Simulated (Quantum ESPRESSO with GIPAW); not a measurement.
# How well GIPAW (PBEsol) gives 27Al shifts

The shieldings are calculated: GIPAW with PBEsol, plane-wave PAW files from pslibrary 1.0.0 recipes, without spin-orbit coupling and without the macroscopic shape term, which differs by a few ppm between crystals (Quantum ESPRESSO with GIPAW, a patched development version). 

Measured isotropic shifts (zero at aqueous Al3+) beside calculated shieldings:

```csv
crystal,space group,site,geometry,measured δ (ppm),σ_iso (ppm),source
Al2O3,R-3c,AlO6,atoms relaxed,16,530.4,"Groszewicz, Open Ceramics 5, 100083 (2021) (2021)"
AlAs,F-43m,AlAs4,as given,131,392.0,Application of 27Al NMR Techniques to Structure Determination in Solids (1992) (1992)
AlCl3,C2/m,AlCl6,atoms relaxed,-1.6,532.4,"Kejik et al., Inorg. Chem. (2024), doi:10.1021/acs.inorgchem.3c04035; PMC10848260 (2024)"
AlH3,R-3c,AlH6,atoms relaxed,5.8,554.9,Applications of Nuclear Magnetic Resonance to Metal Hydrogen Materials. Part II: High Reso (2008) (2008)
AlPO4,P3_221,AlO4,atoms relaxed,45,507.3,PMC5571217 (2017)
```

Q: Fit σ_iso against δ and judge the accuracy.

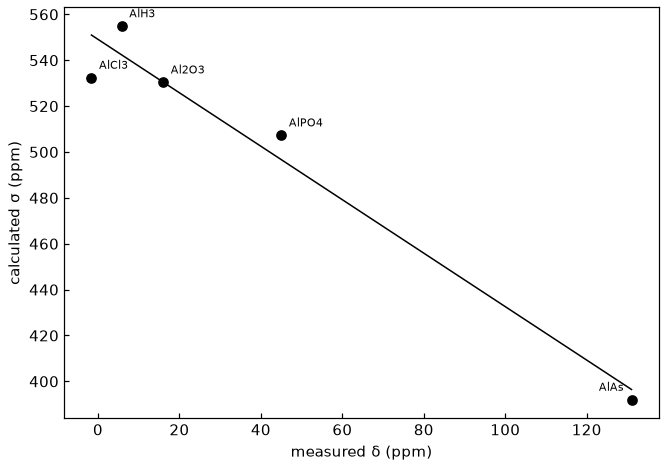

Calculated shielding against measured shift, with the fitted line.

Least squares over all points gives σ = 549.1 − 1.165 δ. Shifts read back from the line scatter by 9.7 ppm r.m.s. over a range of 133 ppm. The misses (ppm): Al2O3 +0.1, AlAs +3.8, AlCl3 +15.9, AlH3 -10.7, AlPO4 -9.1. The slope has a standard error of 0.1, so it can't be told from one, the value for an exact theory.

Wall times in the study that this comes from, which may hold more runs than are used here (PBEsol, cutoff 55 Ry), on shared hosts:

| program | run | formula | atoms | k-mesh | hardware | wall time |
| --- | --- | --- | --- | --- | --- | --- |
| Quantum ESPRESSO's pw.x | SCF | AlPO4 | 18 | 3×3×2 | 4 MPI ranks of Arm Neoverse V1 | 3.1 min |
| Quantum ESPRESSO's gipaw.x | NMR shieldings | AlPO4 | 18 | 3×3×2 | 4 MPI ranks of Arm Neoverse V1 | 18 min |
| Quantum ESPRESSO's pw.x | SCF | AlH3 | 8 | 8×8×8 | 4 MPI ranks of Arm Neoverse V2 | 14 s |
| Quantum ESPRESSO's gipaw.x | NMR shieldings | AlH3 | 8 | 8×8×8 | 4 MPI ranks of Arm Neoverse V2 | 2.4 min |
| Quantum ESPRESSO's pw.x | SCF | AlCl3 | 8 | 3×3×3 | 4 MPI ranks of Arm Neoverse V1 | 36 s |
| Quantum ESPRESSO's gipaw.x | NMR shieldings | AlCl3 | 8 | 3×3×3 | 4 MPI ranks of Arm Neoverse V1 | 7 min |
| Quantum ESPRESSO's pw.x | SCF | AlAs | 2 | 11×11×11 | 4 MPI ranks of Arm Neoverse V1 | 10 s |
| Quantum ESPRESSO's gipaw.x | NMR shieldings | AlAs | 2 | 11×11×11 | 4 MPI ranks of Arm Neoverse V1 | 2.1 min |
| Quantum ESPRESSO's pw.x | SCF | Al2O3 | 10 | 5×5×5 | 4 MPI ranks of Arm Neoverse V1 | 71 s |
| Quantum ESPRESSO's gipaw.x | NMR shieldings | Al2O3 | 10 | 5×5×5 | 4 MPI ranks of Arm Neoverse V1 | 6.3 min |

Each time is that of one step. Some steps read the files of earlier runs, which need not all be listed here.

[Logs are printed without paths, hosts, clocks, repeated set-up lines and the standing remarks that a program may print on its own settings, such as how far it seeks lower states.]

[Hosts, paths, dates, database ids (printed as entryN), source tags and the programs' standing remarks are cut or masked in the printed files.]

[This study's Quantum ESPRESSO runs used a patched development version (8.0dev).]
